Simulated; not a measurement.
# Sb2H4: single-point calculation

Sb2H4, computed with RKS PBE/STO-3G.

Some settings of this run were made unusual or wrong on purpose. The geometry comes from this level: B3LYP-D4/def2-TZVP. Figures and captions count atoms from 1; the log counts them from 0 in places.

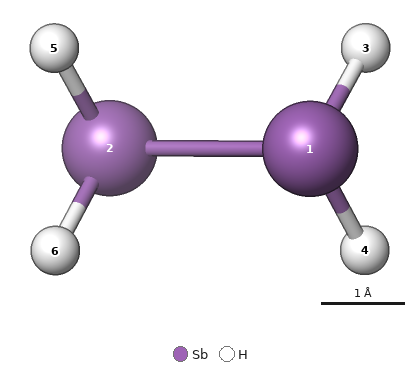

The input geometry (ball-and-stick view, seen on its broad side; atoms are numbered from 1 in the order of the input). Sticks mark near contacts.

The input
```yaml
crystal:
  periodic: [false, false, false]
  atoms:
    - {symbol: Sb, position_ang: [0.370212, -0.775977, 1.148962]}
    - {symbol: Sb, position_ang: [-0.360044, 0.780580, -1.149061]}
    - {symbol: H, position_ang: [1.873966, -1.173690, 0.422340]}
    - {symbol: H, position_ang: [-0.355728, -2.167828, 0.453864]}
    - {symbol: H, position_ang: [0.344426, 2.179461, -0.445968]}
    - {symbol: H, position_ang: [-1.872832, 1.157464, -0.430147]}
basis:
  gaussian: {orbitals: STO-3G, final_grid: {core_spheres: 1, valence_spheres: 1, degree: 1}}
hamiltonian: {xc: {name: PBE}}
scf: {omitted_lower_state_checks: [starts]}
output: {forces: true}
```

Machine: 4 threads of Arm Neoverse V2, 95 GiB of memory available, shared host.

Run as:
```bash
dft run in.yaml --threads 4 --pin off --events-out ev --progress --plain --max-ram 3916MiB
```

Log
```
Functional definition: PBE
  name "PBE"
  cite "Perdew, Burke & Ernzerhof, Phys. Rev. Lett. 77, 3865 (1996) doi:10.1103/PhysRevLett.77.3865"
  parent pbe
  parameter kappa = 0.804
  parameter beta = 0.06672455060314922
  exchange = pbe_x(kappa = kappa, mu = beta*pi^2/3)
  correlation = pbe_c(beta = beta)
these checks for a lower state are left out or cut short: starts
596 factors; integrals over basis functions are off by at most 2.4e-5 eV
mean field evaluation 1: about -340360.7479 eV, gradient 5.0e0 eV
mean field evaluation 2: about -340360.8068 eV, gradient 3.7e0 eV
mean field evaluation 4: about -340360.8820 eV, gradient 2.6e-2 eV
mean field evaluation 8: about -340265.3324 eV, gradient 9.0e1 eV
mean field evaluation 16: about -340363.3474 eV, gradient 3.6e0 eV
mean field evaluation 32: about -340363.4849 eV, gradient 8.8e-5 eV
mean field -340363.48486599 eV, -12508.1273621690 hartree, gradient 2.5e-6 eV, S^2 0.000000; 0 other end points of the search recorded, 0 dependent functions left out
the calculation of the forces begins
reference -340363.48486681 eV, -12508.1273621990 hartree; 53, 53 occupied and 5, 5 virtual orbitals, 596 factors
Total energy: -340363.48486681 eV, -12508.1273621990 hartree
Atom 0 at     0.370212    -0.775977     1.148962 Å, force    -0.384903    -0.101885     1.094884 eV/Å
Atom 1 at    -0.360044     0.780580    -1.149061 Å, force    -0.352227    -0.233639    -1.085994 eV/Å
Atom 2 at     1.873966    -1.173690     0.422340 Å, force    -0.837551    -1.263662     0.222642 eV/Å
Atom 3 at    -0.355728    -2.167828     0.453864 Å, force     1.518606     0.732669    -0.602040 eV/Å
Atom 4 at     0.344426     2.179461    -0.445968 Å, force    -1.505948     0.200988    -0.196694 eV/Å
Atom 5 at    -1.872832     1.157464    -0.430147 Å, force     1.562023     0.665529     0.567203 eV/Å
Dipole moment:    -0.015162    -0.006876     0.000174 e Å
Checks for a lower state left out: starts
```

Outcome

| quantity | value |
| --- | --- |
| outcome | converged |
| total energy | −340363.4849 eV |
| SCF solution under orbital rotations | stable |
| largest force (length of the vector) | 1.790 eV/Å |
| dipole moment | 0.08 D |
| wall time | 0.7 s (CPU time 1.6 s) |
| peak memory | 0.12 GiB |

What went wrong

A setting was made wrong on purpose: grid. The program still converged, but the numbers can't be taken as results for the intended system.
